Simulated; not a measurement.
Single-point calculation, with input and output: CuO2

- system: CuO2 (Pmmm, 3 atoms in the cell)
- method: DFT r2SCAN, scalar-relativistic, plane waves, PAW, no spin polarisation

The structure derives from a Materials Project entry. It belongs to a series of runs on one base structure; here: no spin polarisation. Figures and captions count atoms from 1; the log counts them from 0 in places.

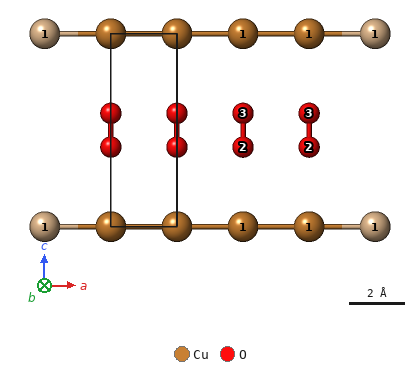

Figure 1. The input geometry (ball-and-stick view of the cell of the calculation, repeated 3 × 1 × 1, along the b axis; neighbours outside the cell are drawn fainter; atoms are numbered from 1 in the order of the input). Near neighbours in the crystal (not all of them lie inside the picture): Cu has 2 Cu at 2.42 Å; O has 1 O at 1.24 Å.

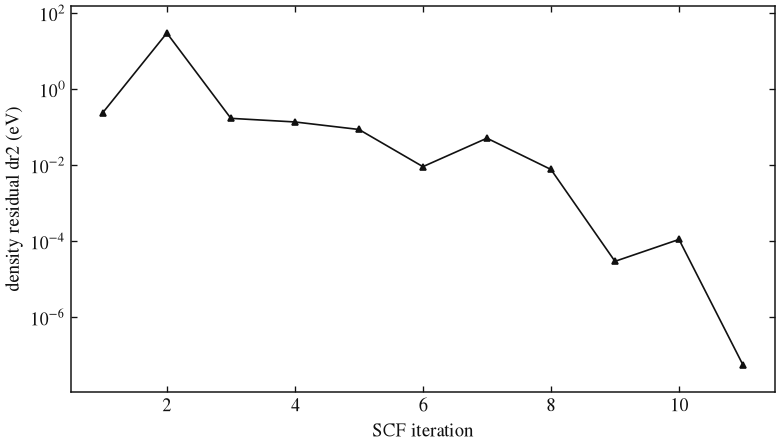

Figure 2. Convergence of the self-consistent field: density residual dr2 against the SCF iteration. The residual falls unevenly and jumps up by a factor of two or more 3 times on the way down.

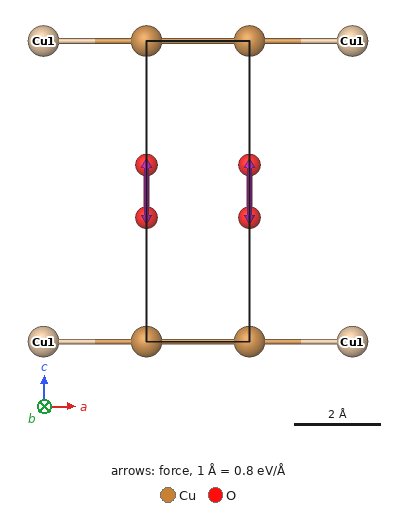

Figure 3. Forces on the atoms as pink arrows (ball-and-stick view of the cell of the calculation, along the b axis; neighbours outside the cell are drawn fainter; atoms are numbered from 1 in the order of the input). The largest act on O2, O3 (1.13 eV/Å). The geometry is not a stationary point of this energy.

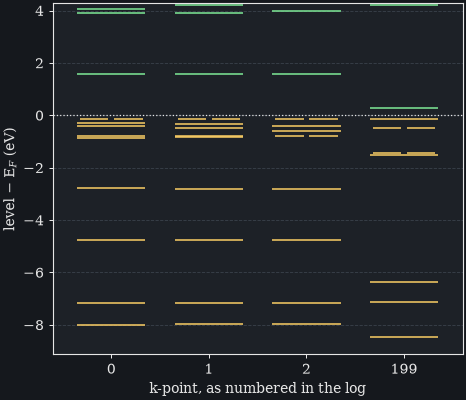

Figure 4. Kohn–Sham levels near the Fermi level (dotted) at the few k-points that the log prints; levels within 0.02 eV of each other stand side by side. The system is metallic on the full mesh.

The input and output of the run follow.

The input
```yaml
crystal:
  lattice:
    - [2.421291, 0.0, 0.0]
    - [0.0, 6.445952, 0.0]
    - [0.0, 0.0, 7.067043]
  atoms:
    - { symbol: Cu, position: [0.0, 0.5, 0.0] }
    - { symbol: O, position: [0.0, 0.5, 0.412435] }
    - { symbol: O, position: [0.0, 0.5, 0.587565] }
basis:
  ecutwfc: 500
kpoints:
  mp_grid: { grid: [18, 8, 6] }
hamiltonian:
  xc: r2scan
scf:
  occupations: { method: gaussian, width: 0.1 }
  lower_state_search: "off"
output:
  forces: true
  stress: true
  eigenvalues: true
```

Run as:
```bash
dft run input.yaml --threads 1 --pin off --max-ram 2560MiB --backend cpu --events-out ev --progress --plain --runs-dir out
```

Log
```
Engine: dft, x86_64-unknown-linux-gnu
Pseudopotentials: kind: paw
Pseudopotential: Cu, paw, valence charge 19, recommended cutoff 500 eV (meta_gga), Cu.paw
Pseudopotential: O, paw, valence charge 6, recommended cutoff 500 eV (meta_gga), O.paw
Functional definition: r2SCAN
  parameter k0 = 0.174
  parameter k1 = 0.065
  parameter a1 = 4.9479
  exchange = r2scan_x(k0 = k0, k1 = k1, a1 = a1)
  correlation = r2scan_c
Crystal: 3 atoms, lattice volume = 110.299 Å³
Basis set: ecut = 500 eV, 2819 PW (Γ), exchange–correlation on 72×192×216 points (64 copies of the dense FFT grid, shifted against one another)
Bands: 20, of which v1, the nominal top of the filled ones, is band 16 counted from 1 (15 counted from 0)
Symmetry: 8 space group operations
Space group: Pmmm (ITA 47), of the structure as read, at distance tolerance 4.8e-5 Å
k-points: 200 of 864
Non-local potential: Cu, projectors of the file, l = 0: 3, l = 1: 2, l = 2: 3, l = 3: 1
Non-local potential: O, projectors of the file, l = 0: 2, l = 1: 2, l = 2: 1
PAW form: soft (Blöchl's): semilocal exchange-correlation on the pseudo side does not see the compensation charge
PAW frozen core: Cu, regenerated for the run's functional (the file was generated under x = pbe(κ = 0.804, μ = 0.2195149727645171), c = pbe(β = 0.06672455060314922))
PAW frozen core: O, regenerated for the run's functional (the file was generated under x = pbe(κ = 0.804, μ = 0.2195149727645171), c = pbe(β = 0.06672455060314922))
PAW one-centre angular grid: Cu, 590 points (default); XC on 160 Gauss nodes
PAW one-centre angular grid: O, 302 points (default); XC on 160 Gauss nodes
Initial density: superposition of atomic densities (neutral atoms: chi_scale 0, normalization atom), corrected by the library's trained network
Initial wavefunctions: pseudopotential atomic-orbital guess
Functional: x = r2scan, c = r2scan; τ floored in thin density (d = 2e-4 eV/Å³)
SCF iter   1: F=-7759.894126 eV  HF=-7760.082918 eV  |F-HF|=1.89e-1  |Δ(HF+E_count)|=         —  Δρ=1.95e-2  dr2=2.45e-1  dr2_τ=1.45e-1  ethr=1.77e-3  ⟨swp⟩=5.5  Hψ=20986  notcnv=0
preconditioner: auto → LDOS  [metal: Δε(μ)=0.017 eV  Ē_g=9.011 eV  σ=0.100 eV  W_gap=0.10  n_scr=20 (ndim 8)  ℏωp=16.2 eV  f_vac=0.547  D(μ)=2.63/eV (n_scr^D=16)  β→1.0]
SCF iter   2: F=-7730.958607 eV  HF=-7760.885297 eV  |F-HF|=2.99e1  |Δ(HF+E_count)|=   8.02e-1  Δρ=1.64e-1  dr2=3.03e1  dr2_τ=3.24e-1  ethr=7.89e-4  ⟨swp⟩=3.0  Hψ=11037  notcnv=0  recentre
SCF iter   3: F=-7759.926256 eV  HF=-7760.066488 eV  |F-HF|=1.40e-1  |Δ(HF+E_count)|=   8.19e-1  Δρ=1.52e-2  dr2=1.73e-1  dr2_τ=7.88e-3  ethr=7.89e-4  ⟨swp⟩=3.0  Hψ=10935  notcnv=0
SCF iter   4: F=-7759.935658 eV  HF=-7760.062901 eV  |F-HF|=1.27e-1  |Δ(HF+E_count)|=   3.59e-3  Δρ=1.14e-2  dr2=1.39e-1  dr2_τ=1.25e-3  ethr=5.59e-4  ⟨swp⟩=2.0  Hψ=6727  notcnv=0
SCF iter   5: F=-7759.973805 eV  HF=-7760.057504 eV  |F-HF|=8.37e-2  |Δ(HF+E_count)|=   5.40e-3  Δρ=7.70e-3  dr2=8.82e-2  dr2_τ=1.16e-3  ethr=4.48e-4  ⟨swp⟩=2.1  Hψ=5291  notcnv=0
SCF iter   6: F=-7760.042013 eV  HF=-7760.050801 eV  |F-HF|=8.79e-3  |Δ(HF+E_count)|=   6.70e-3  Δρ=2.68e-3  dr2=9.28e-3  dr2_τ=1.06e-4  ethr=2.85e-4  ⟨swp⟩=1.9  Hψ=5193  notcnv=0
SCF iter   7: F=-7760.002408 eV  HF=-7760.051912 eV  |F-HF|=4.95e-2  |Δ(HF+E_count)|=   1.11e-3  Δρ=6.16e-3  dr2=5.20e-2  dr2_τ=6.81e-4  ethr=2.99e-5  ⟨swp⟩=2.0  Hψ=6310  notcnv=0  recentre
SCF iter   8: F=-7760.043337 eV  HF=-7760.050786 eV  |F-HF|=7.45e-3  |Δ(HF+E_count)|=   1.13e-3  Δρ=2.54e-3  dr2=7.82e-3  dr2_τ=8.62e-5  ethr=2.99e-5  ⟨swp⟩=1.2  Hψ=6175  notcnv=0
SCF iter   9: F=-7760.050301 eV  HF=-7760.050324 eV  |F-HF|=2.32e-5  |Δ(HF+E_count)|=   4.62e-4  Δρ=1.88e-4  dr2=3.00e-5  dr2_τ=3.58e-7  ethr=2.52e-5  ⟨swp⟩=1.0  Hψ=4800  notcnv=0
SCF iter  10: F=-7760.050224 eV  HF=-7760.050328 eV  |F-HF|=1.04e-4  |Δ(HF+E_count)|=   3.21e-6  Δρ=2.85e-4  dr2=1.13e-4  dr2_τ=1.46e-6  ethr=9.67e-8  ⟨swp⟩=2.0  Hψ=5005  notcnv=0
SCF iter  11: F=-7760.050324 eV  HF=-7760.050323 eV  |F-HF|=1.17e-7  |Δ(HF+E_count)|=   4.22e-6  Δρ=9.50e-6  dr2=5.62e-8  dr2_τ=3.71e-9  ethr=3.23e-10  ⟨swp⟩=4.7  Hψ=17252  notcnv=0
SCF 1 converged in 11 iterations: F = -7760.050324 eV  dr2 = 5.62e-8
  greatest PAW one-centre occupation: 1.000 electrons in one spin orbital (limit 2), on the Cu atom at site 0 (counted from 0), in its partial waves of l = 0
SCF converged after 11 iterations
Free energy (F): -7760.050324 eV
Harris-Foulkes:  -7760.050323 eV  (|F-HF|=1.17e-7)
Internal energy: -7760.034616 eV  (E = F + TS)
E sigma→0 (E₀):  -7760.042470 eV
Entropy (-TS):   -0.015708 eV (-5.236 meV/atom)
Fermi energy:    -1.708713 eV
--- Per-component energies (eV) ---
  E_band       = -838.627243
  E_kinetic    = 641.805572
  E_local      = -9636.663074  (includes V_loc(G=0)·N_el)
  E_nonlocal   = 506.325040
  E_hartree    = 4269.089196
  E_xc         = -220.691881
  E_vxc        = -323.848676  (∫ρ·V_xc dr)
  E_paw        = -2009.454859  (= ΣΔE_a)
  E_vpaw       = -587.789202  (= ΣTr[D̂ρ^β])
  E_aug_tail   = 0.002055  (compensation charges beyond the density's cutoff)
  E_vtau       = 23.351579  (kinetic-family band-sum trace: ∫τ·v_τ [+ j·A + Jᵃ·Aᵃ] dr)
  E_ewald      = -1310.081675
  E_core_change = -0.364990  (= ΣΔE_core)
  E_smearing   = -0.015708  (= −TS)
  E_closure    = -0.000000  (closes the sum)
  Σ components = -7760.050324   (vs F -7760.050324, Δ=0.00e0)
--- Forces (eV/Å), atoms counted from 1 ---
  atom   1  Cu     0.00000000     0.00000000     0.00000000
  atom   2  O      0.00000000     0.00000000     1.13194517
  atom   3  O      0.00000000     0.00000000    -1.13194517
  max |Σ_I F_I| component: 0.00e0 eV/Å
--- Stress (GPa, compression-positive) ---
       -3.909841       0.000000       0.000000
        0.000000      -0.024099       0.000000
        0.000000       0.000000      -3.032821
  P = ⅓ Tr σ = -2.3223 GPa (-23.223 kbar)
--- Band table (eV; the first three rows and the last of 200) ---
  k-point 0: bands = ["-115.9552", "-71.8874", "-71.7722", "-71.7607", "-29.1473", "-17.2533", "-9.7015", "-8.8700", "-6.4685", "-4.4926", "-2.5715", "-2.4957", "-2.1249", "-2.0177", "-1.8523", "-1.8388", "-0.1256", "2.1801", "2.3536", "3.8730"]
  k-point 1: bands = ["-115.9552", "-71.8874", "-71.7722", "-71.7607", "-29.1473", "-17.2542", "-9.6907", "-8.8700", "-6.4686", "-4.5069", "-2.5494", "-2.4955", "-2.1849", "-2.0490", "-1.8519", "-1.8388", "-0.1261", "2.2123", "2.5027", "4.0016"]
  k-point 2: bands = ["-115.9552", "-71.8874", "-71.7722", "-71.7607", "-29.1473", "-17.2559", "-9.6690", "-8.8700", "-6.4686", "-4.5367", "-2.4952", "-2.4948", "-2.2949", "-2.1217", "-1.8509", "-1.8388", "-0.1272", "2.2781", "2.7863", "4.3728"]
  k-point 199: bands = ["-115.9449", "-71.9967", "-71.7623", "-71.7508", "-28.4642", "-16.2862", "-10.1807", "-8.8329", "-8.0680", "-3.2283", "-3.1557", "-3.1508", "-2.1891", "-2.1814", "-1.8380", "-1.4340", "2.4993", "4.8030", "7.8088", "9.0930"]
```

Key numbers

| quantity | value |
| --- | --- |
| outcome | converged |
| space group (tolerance 0.01 Å) | Pmmm (47) |
| electrons treated | 31 |
| free energy | −7760.0503 eV |
| Fermi energy | −1.709 eV |
| gap on the k-point mesh | none (metallic) |
| pressure | −2.32 GPa |
| largest force (length of the vector) | 1.132 eV/Å |
| hardware | 1 thread of Intel Xeon (Granite Rapids), 32 GiB of memory available, shared host |
| wall time | 28 s |
| peak memory | 0.88 GiB |

The run has no spin polarisation, so a magnetic state may lie lower.
